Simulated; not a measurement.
# Single-point calculation of Hf₂AgSi₂O₈ (charge +1)

System: Hf₂AgSi₂O₈ (defect cell, 13 atoms in the cell, total charge +1).
Method: DFT PBEsol, scalar-relativistic, plane waves, PAW, PAW set soft_1, no spin polarisation.

The structure derives from an entry of the Crystallography Open Database. Figures and captions count atoms from 1; the log counts them from 0 in places.

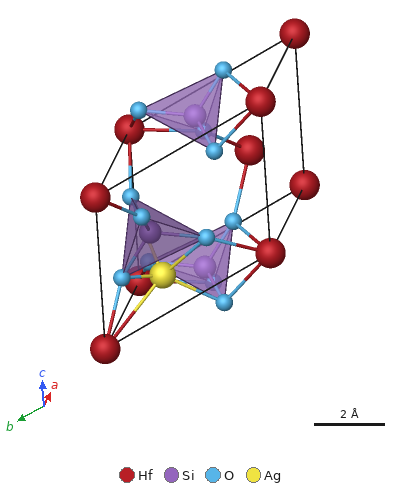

Fig. 1: The structure as given in the input (polyhedral view of the cell of the calculation, seen at an oblique angle; polyhedra are completed across the faces of the cell).

### Input file
```yaml
crystal:
  lattice:
    - [-3.2915036035, 3.2915036035, 2.9835443046]
    - [3.2915036035, -3.2915036035, 2.9835443046]
    - [3.2915036035, 3.2915036035, -2.9835443046]
  atoms:
    - { symbol: Hf, position: [0.75, 0.25, 0.5] }
    - { symbol: Hf, position: [0.0, 0.0, 0.0] }
    - { symbol: Si, position: [0.25, 0.75, 0.5] }
    - { symbol: Si, position: [0.5, 0.5, 0.0] }
    - { symbol: O, position: [0.1333129343, 0.3180978679, 0.8152150664] }
    - { symbol: O, position: [0.0680978679, 0.7528828015, 0.6847849336] }
    - { symbol: O, position: [0.5028828015, 0.3180978679, 0.1847849336] }
    - { symbol: O, position: [0.0680978679, 0.3833129343, 0.3152150664] }
    - { symbol: O, position: [0.6166870657, 0.9319021321, 0.6847849336] }
    - { symbol: O, position: [0.6819021321, 0.8666870657, 0.1847849336] }
    - { symbol: O, position: [0.2471171985, 0.9319021321, 0.3152150664] }
    - { symbol: O, position: [0.6819021321, 0.4971171985, 0.8152150664] }
    - { symbol: Ag, position: [0.2962417038, 0.7037582962, 0.1666666667] }
total_charge: 1
basis:
  ecutwfc: 420
kpoints:
  mp_grid: { grid: [4, 4, 4] }
hamiltonian:
  xc: pbesol
  pseudopotentials: { kind: paw, paw: { folder: soft_1 } }
scf:
  occupations: { method: gaussian, width: 0.05 }
output:
  forces: true
  stress: true
  eigenvalues: true
  write_density: true
  write_potential: true
  elf: true
  volumetric_format: npy
```

Run on 4 threads of Arm Neoverse N1, 98 GiB of memory available, shared host.

Command:
```bash
dft run input.yaml --threads 4 --pin off --max-ram 8192MiB --backend cpu --events-out ev --progress --plain --runs-dir out
```

### What the program printed
```
Warning: [file] the record states the generating functional pbe (its physics header spells it `PBE`), which answers neither for hamiltonian.xc's functional nor for the pbesol family's — results may be inconsistent (PPs are generated against a specific XC)
Warning: [file] the record states the generating functional pbe (its physics header spells it `PBE`), which answers neither for hamiltonian.xc's functional nor for the pbesol family's — results may be inconsistent (PPs are generated against a specific XC)
Warning: [file] the record states the generating functional pbe (its physics header spells it `PBE`), which answers neither for hamiltonian.xc's functional nor for the pbesol family's — results may be inconsistent (PPs are generated against a specific XC)
Warning: [file] the record states the generating functional pbe (its physics header spells it `PBE`), which answers neither for hamiltonian.xc's functional nor for the pbesol family's — results may be inconsistent (PPs are generated against a specific XC)
Engine: dft, aarch64-unknown-linux-gnu
Pseudopotentials: kind: paw
Pseudopotential: Hf, paw, valence charge 26, recommended cutoff 420 eV (normal), [file]
Pseudopotential: Si, paw, valence charge 4, recommended cutoff 420 eV (normal), [file]
Pseudopotential: O, paw, valence charge 6, recommended cutoff 420 eV (normal), [file]
Pseudopotential: Ag, paw, valence charge 19, recommended cutoff 420 eV (normal), [file]
Functional definition: PBEsol
  exchange = pbesol_x
  correlation = pbesol_c
Crystal: 13 atoms, lattice volume = 129.295 Å³
Basis set: ecut = 420 eV, 2529 PW (Γ), exchange–correlation on 80×80×80 points (8 copies of the dense FFT grid, shifted against one another)
Bands: 76, of which v1, the nominal top of the filled ones, is band 63 counted from 1 (62 counted from 0)
Symmetry: 1 space group operations
Space group: P1 (ITA 1), of the structure as read, at distance tolerance 5.1e-5 Å
k-points: 36 of 64 (time reversal used)
Non-local potential: Hf, projectors of the file, l = 0: 3, l = 1: 2, l = 2: 2, l = 3: 3
Non-local potential: Si, projectors of the file, l = 0: 2, l = 1: 2, l = 2: 1
Non-local potential: O, projectors of the file, l = 0: 2, l = 1: 2, l = 2: 1
Non-local potential: Ag, projectors of the file, l = 0: 3, l = 1: 2, l = 2: 2, l = 3: 1
PAW form: soft (Blöchl's): semilocal exchange-correlation on the pseudo side does not see the compensation charge
PAW frozen core: Hf, regenerated for the run's functional, and the local potential with it (the file was generated under x = pbe(κ = 0.804, μ = 0.2195149727645171), c = pbe(β = 0.06672455060314922))
PAW frozen core: Si, regenerated for the run's functional, and the local potential with it (the file was generated under x = pbe(κ = 0.804, μ = 0.2195149727645171), c = pbe(β = 0.06672455060314922))
PAW frozen core: O, regenerated for the run's functional, and the local potential with it (the file was generated under x = pbe(κ = 0.804, μ = 0.2195149727645171), c = pbe(β = 0.06672455060314922))
PAW frozen core: Ag, regenerated for the run's functional, and the local potential with it (the file was generated under x = pbe(κ = 0.804, μ = 0.2195149727645171), c = pbe(β = 0.06672455060314922))
PAW one-centre angular grid: Hf, 590 points (default); XC on 64 Gauss nodes
PAW one-centre angular grid: Si, 110 points (default); XC on 64 Gauss nodes
PAW one-centre angular grid: O, 110 points (default); XC on 64 Gauss nodes
PAW one-centre angular grid: Ag, 590 points (default); XC on 64 Gauss nodes
Initial density: superposition of atomic densities (chi_scale 0.1, normalization cell, long waves kept (reshape's long-wave potential 0.03 eV rms))
Initial wavefunctions: pseudopotential atomic-orbital guess
Functional: x = pbesol(κ = 0.804, μ = 0.12345679012345678), c = pbesol(β = 0.046)
SCF iter   1: F=—  HF=-44477.362902 eV  |F-HF|=—  |Δ(HF+E_count)|=         —  Δρ=1.41e-1  dr2=3.83e1  ethr=3.10e-3  ⟨swp⟩=6.0  Hψ=10917  notcnv=0
preconditioner: auto → Resta (q_TF=auto, 2.717 Å⁻¹)  ε∞=5.2  [insulator: Δε(μ)=1.369 eV  Ē_g=16.040 eV  σ=0.050 eV  W_gap=1.00  n_scr=46 (ndim 8)  ℏωp=33.0 eV  f_vac=0.000  D(μ)=0.00/eV (n_scr^D=0)  ε∞_Penn≈5.2]
SCF iter   2: F=—  HF=-44468.495131 eV  |F-HF|=—  |Δ(HF+E_count)|=    8.87e0  Δρ=6.44e-2  dr2=9.73e0  ethr=3.10e-3  ⟨swp⟩=3.0  Hψ=5924  notcnv=0  defer=206
SCF iter   3: F=—  HF=-44465.695385 eV  |F-HF|=—  |Δ(HF+E_count)|=    2.80e0  Δρ=2.28e-2  dr2=1.25e0  ethr=3.10e-3  ⟨swp⟩=3.5  Hψ=5566  notcnv=0  defer=206
SCF iter   4: F=—  HF=-44464.994531 eV  |F-HF|=—  |Δ(HF+E_count)|=   7.01e-1  Δρ=1.44e-2  dr2=2.65e-1  ethr=9.89e-4  ⟨swp⟩=3.2  Hψ=5871  notcnv=0  defer=195
SCF iter   5: F=—  HF=-44465.004393 eV  |F-HF|=—  |Δ(HF+E_count)|=   9.86e-3  Δρ=5.49e-3  dr2=2.95e-2  ethr=2.10e-4  ⟨swp⟩=3.4  Hψ=5339  notcnv=0  defer=195
SCF iter   6: F=—  HF=-44464.999112 eV  |F-HF|=—  |Δ(HF+E_count)|=   5.28e-3  Δρ=1.17e-3  dr2=2.37e-3  ethr=2.34e-5  ⟨swp⟩=2.1  Hψ=4562  notcnv=0  defer=191
SCF iter   7: F=—  HF=-44464.999991 eV  |F-HF|=—  |Δ(HF+E_count)|=   8.79e-4  Δρ=5.18e-4  dr2=4.39e-4  ethr=1.88e-6  ⟨swp⟩=2.0  Hψ=4777  notcnv=0  defer=191
SCF iter   8: F=—  HF=-44465.000204 eV  |F-HF|=—  |Δ(HF+E_count)|=   2.13e-4  Δρ=2.44e-4  dr2=6.59e-5  ethr=3.48e-7  ⟨swp⟩=2.0  Hψ=4741  notcnv=0  defer=191
SCF iter   9: F=—  HF=-44465.000192 eV  |F-HF|=—  |Δ(HF+E_count)|=   1.15e-5  Δρ=7.06e-5  dr2=5.35e-6  ethr=5.23e-8  ⟨swp⟩=2.0  Hψ=4968  notcnv=0  defer=191
SCF iter  10: F=—  HF=-44465.000190 eV  |F-HF|=—  |Δ(HF+E_count)|=   1.99e-6  Δρ=3.10e-5  dr2=1.18e-6  ethr=4.25e-9  ⟨swp⟩=2.0  Hψ=4770  notcnv=0  defer=191
SCF iter  11: F=—  HF=-44465.000191 eV  |F-HF|=—  |Δ(HF+E_count)|=   3.53e-7  Δρ=1.63e-5  dr2=3.86e-7  ethr=9.36e-10  ⟨swp⟩=2.0  Hψ=4741  notcnv=0  defer=191
SCF iter  12: F=-44465.000191 eV  HF=-44465.000191 eV  |F-HF|=2.35e-8  |Δ(HF+E_count)|=   2.53e-7  Δρ=5.68e-6  dr2=4.21e-8  ethr=7.94e-11  ⟨swp⟩=16.1  Hψ=24401  notcnv=0
SCF 1 converged in 12 iterations: F = -44465.000191 eV  dr2 = 4.21e-8
  greatest PAW one-centre occupation: 1.002 electrons in one spin orbital (limit 2), on the Ag atom at site 12 (counted from 0), in its partial waves of l = 1
```

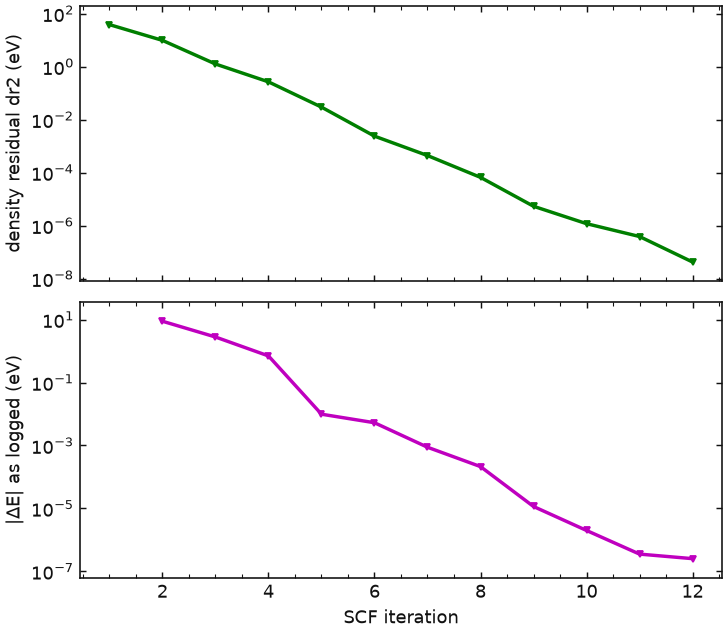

Fig. 2: Convergence of the self-consistent field: density residual dr2 and size of the energy change against the SCF iteration. The residual falls at every step.

```
SCF converged after 12 iterations
Free energy (F): -44465.000191 eV
Harris-Foulkes:  -44465.000191 eV  (|F-HF|=2.35e-8)
Internal energy: -44465.000191 eV  (E = F + TS)
E sigma→0 (E₀):  -44465.000191 eV
Fermi energy:    15.633657 eV
--- Per-component energies (eV) ---
  E_band       = -344.530301
  E_kinetic    = 2756.087223
  E_local      = -20555.576496  (includes V_loc(G=0)·N_el)
  E_nonlocal   = 655.155446
  E_hartree    = 9666.959430
  E_xc         = -1369.423530
  E_vxc        = -1538.286472  (∫ρ·V_xc dr)
  E_paw        = -21308.432994  (= ΣΔE_a)
  E_vpaw       = -995.828390  (= ΣTr[D̂ρ^β])
  E_aug_tail   = 0.006957  (compensation charges beyond the density's cutoff)
  E_ewald      = -14312.946504
  E_core_change = 3.170277  (= ΣΔE_core)
  E_smearing   = -0.000000  (= −TS)
  E_closure    = 0.000000  (closes the sum)
  E_deformation_potential = 21.777622  (in the stress; not in F)
  Σ components = -44465.000191   (vs F -44465.000191, Δ=0.00e0)
--- Forces (eV/Å), atoms counted from 1 ---
  atom   1  Hf     1.50960137    -0.05682187     2.04962320
  atom   2  Hf    -0.01091821    -0.79244192    -0.39769270
  atom   3  Si     8.59778115     6.03567076    -7.03215031
  atom   4  Si    -6.63926020     3.50321783     1.68961382
  atom   5  O     -2.40004678    -0.70442842    -0.73944971
  atom   6  O     -0.22291156    -0.17226092     0.24090029
  atom   7  O     -0.09302724     0.04513244    -0.16792548
  atom   8  O     -0.05354938     0.82835905    -2.33006188
  atom   9  O      0.72231939     0.71400220     0.29566705
  atom  10  O     -2.73481169     3.03696983     5.84753835
  atom  11  O     37.29619593   -11.78884007     2.80874163
  atom  12  O      0.30113779    -0.10376035    -0.09573115
  atom  13  Ag   -36.27252412    -0.54481818    -2.16901398
  max |Σ_I F_I| component: 5.91e-5 eV/Å
--- Stress (GPa, compression-positive) ---
      114.567414     -16.483325      -8.593828
      -16.483328      33.582757      -0.609719
       -8.593827      -0.609718      42.966936
  P = ⅓ Tr σ = 63.7057 GPa (637.057 kbar)
--- Band table (eV; the first three rows and the last of 36) ---
  k-point 0: bands = ["-79.4289", "-48.0600", "-47.9763", "-44.1899", "-42.9271", "-42.6205", "-17.0252", "-16.8965", "-16.7981", "-16.7536", "-16.6772", "-16.6292", "-8.8697", "-7.0560", "-6.0699", "-5.9231", "-4.8836", "-4.7749", "-4.5500", "-4.5021", "1.9202", "2.0446", "2.0686", "2.0884", "2.0948", "2.1127", "2.1235", "2.1286", "2.1415", "2.1620", "2.1694", "2.1743", "2.1928", "2.1949", "2.3827", "3.4372", "4.0349", "5.2197", "5.8696", "6.1376", "6.2895", "6.5356", "6.8647", "6.9953", "7.8583", "8.0547", "8.3081", "8.9396", "9.1568", "9.2240", "9.3068", "9.9927", "10.4787", "10.6132", "10.7981", "11.0984", "11.2682", "11.4796", "11.5679", "11.7009", "11.8941", "12.8543", "14.1504", "17.4349", "17.7940", "18.2368", "18.3377", "18.4296", "19.1285", "19.2246", "19.4277", "19.5130", "20.3991", "20.9518", "21.4227", "21.5721"]
  k-point 1: bands = ["-79.4289", "-48.0600", "-47.9764", "-44.1899", "-42.9271", "-42.6203", "-17.0298", "-16.8858", "-16.7980", "-16.7577", "-16.6747", "-16.6417", "-8.7855", "-7.0095", "-6.1441", "-5.8311", "-4.9366", "-4.8593", "-4.6289", "-4.5916", "1.9439", "2.0426", "2.0695", "2.0808", "2.0903", "2.1027", "2.1183", "2.1254", "2.1492", "2.1621", "2.1680", "2.1745", "2.1919", "2.1941", "2.5464", "3.5464", "4.0632", "5.4319", "5.9290", "6.2820", "6.5443", "6.6485", "6.9083", "7.2206", "7.7460", "7.8666", "8.4978", "8.7131", "8.8755", "9.1192", "9.3588", "9.7515", "10.3563", "10.5782", "10.6785", "10.9497", "11.1432", "11.2600", "11.4108", "11.6043", "11.7995", "12.8056", "14.0515", "17.3908", "17.7947", "18.0377", "18.3267", "18.6298", "19.1018", "19.3606", "19.5640", "19.8190", "20.9056", "21.1619", "21.6118", "21.7448"]
  k-point 2: bands = ["-79.4289", "-48.0599", "-47.9766", "-44.1898", "-42.9272", "-42.6202", "-17.0343", "-16.8680", "-16.8175", "-16.7435", "-16.6777", "-16.6545", "-8.6979", "-6.9462", "-6.2161", "-5.7511", "-5.0548", "-4.8859", "-4.7316", "-4.6561", "1.9616", "2.0384", "2.0711", "2.0758", "2.0880", "2.0943", "2.1153", "2.1255", "2.1518", "2.1591", "2.1703", "2.1753", "2.1909", "2.1934", "2.7383", "3.5751", "4.1216", "5.9856", "6.0637", "6.1517", "6.6035", "6.8264", "7.1109", "7.3691", "7.5043", "7.8597", "8.3502", "8.6221", "8.7776", "9.1029", "9.3868", "9.5394", "10.0534", "10.3384", "10.6205", "10.8655", "10.8824", "11.2324", "11.3409", "11.4985", "11.6957", "12.7464", "13.9479", "17.1043", "17.5942", "18.4288", "18.5262", "18.6343", "18.8102", "19.6667", "19.7818", "20.5027", "20.8872", "21.1301", "21.4510", "22.3499"]
  k-point 35: bands = ["-79.4289", "-48.0599", "-47.9766", "-44.1898", "-42.9271", "-42.6202", "-17.0498", "-16.8804", "-16.8184", "-16.7568", "-16.6848", "-16.6048", "-8.6739", "-7.0987", "-6.2564", "-5.8613", "-4.9193", "-4.8227", "-4.6316", "-4.4823", "1.9781", "2.0463", "2.0665", "2.0814", "2.0916", "2.1183", "2.1242", "2.1333", "2.1471", "2.1565", "2.1679", "2.1746", "2.1884", "2.1942", "2.3966", "3.6015", "4.0212", "5.0409", "5.8981", "6.1859", "6.6679", "6.8633", "7.1683", "7.3092", "8.0014", "8.1430", "8.3743", "8.7349", "8.9273", "9.2387", "9.5658", "10.0636", "10.3760", "10.4278", "10.5114", "10.7315", "10.8499", "10.9201", "11.2044", "11.6162", "11.8603", "12.5607", "13.2857", "18.0050", "18.2650", "18.4484", "18.6264", "18.8230", "18.9439", "19.2879", "19.5943", "20.2246", "20.3699", "21.0560", "21.3037", "22.0191"]
```

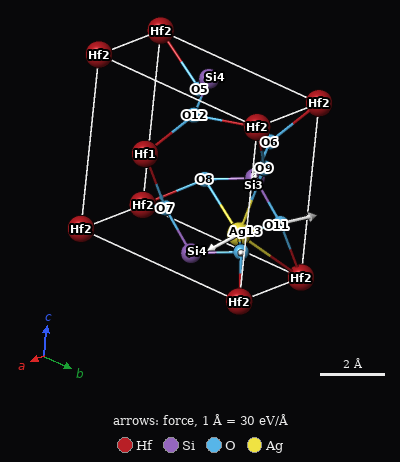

Fig. 3: Forces on the atoms as white arrows (ball-and-stick view of the cell of the calculation, seen slightly off an axis; atoms are numbered from 1 in the order of the input); the smallest are left out. The largest act on O11 (39.22 eV/Å); Ag13 (36.34 eV/Å); Si3 (12.64 eV/Å). The geometry is not a stationary point of this energy.

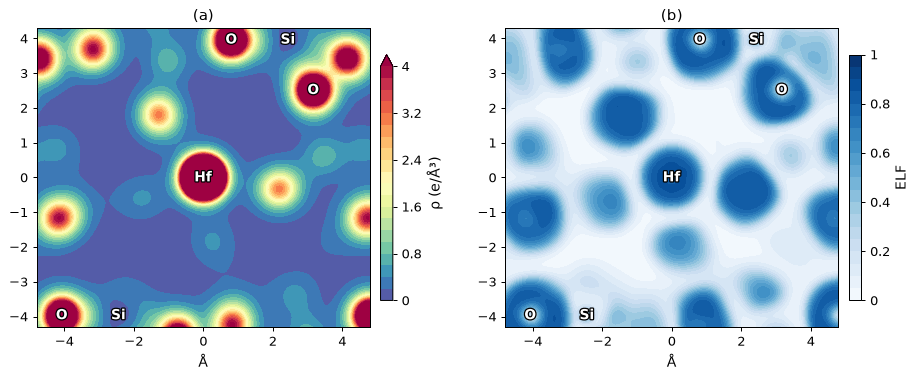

Fig. 4: (a) valence electron density; (b) electron localisation function on the (111) plane of the calculation cell. Away from the nuclei the density in this plane falls to 0.03 e/Å³ at its lowest. The strong features right at Hf lie inside the PAW spheres (semicore, d or f shells) and say nothing about bonding. The fields are those of the smooth PAW valence density.

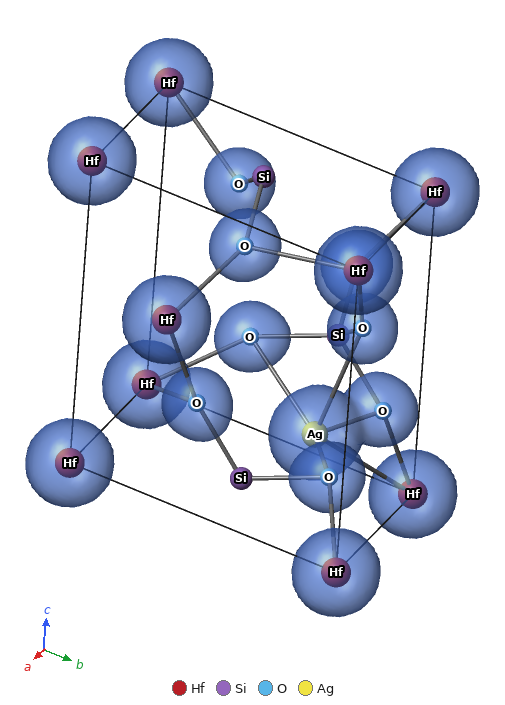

Fig. 5: Isosurface of the valence electron density at 1.5 e/Å³ (blue), seen slightly off an axis. Sticks mark near contacts. The outline is the calculation cell. At this value the density breaks into separate islands; it holds about 70 % of the electrons treated as valence (semicore included). It is pinched off along the Si–O (1.63 Å), Hf–O (2.11 Å) and Hf–Ag (2.56 Å) contacts. On the grid the lowest density along these lines, outside the cores, is 3.1 e/Å³ (Ag–O, 1.47 Å), 1 e/Å³ (Si–O, 1.63 Å), 0.62 e/Å³ (Hf–O, 2.11 Å) and 0.39 e/Å³ (Hf–Ag, 2.56 Å).

### Summary

| quantity | value |
| --- | --- |
| outcome | converged |
| electrons treated | 126 |
| free energy | −44465.0002 eV |
| Fermi energy | 15.634 eV |
| gap on the k-point mesh | 2.94 eV |
| pressure | 63.71 GPa |
| largest force (length of the vector) | 39.216 eV/Å |
| wall time | 35 s (CPU time 2.2 min) |
| peak memory | 0.67 GiB |

Warnings of the run: the PAW datasets were made with another functional. Spin–orbit coupling is left out, which matters for Hf.
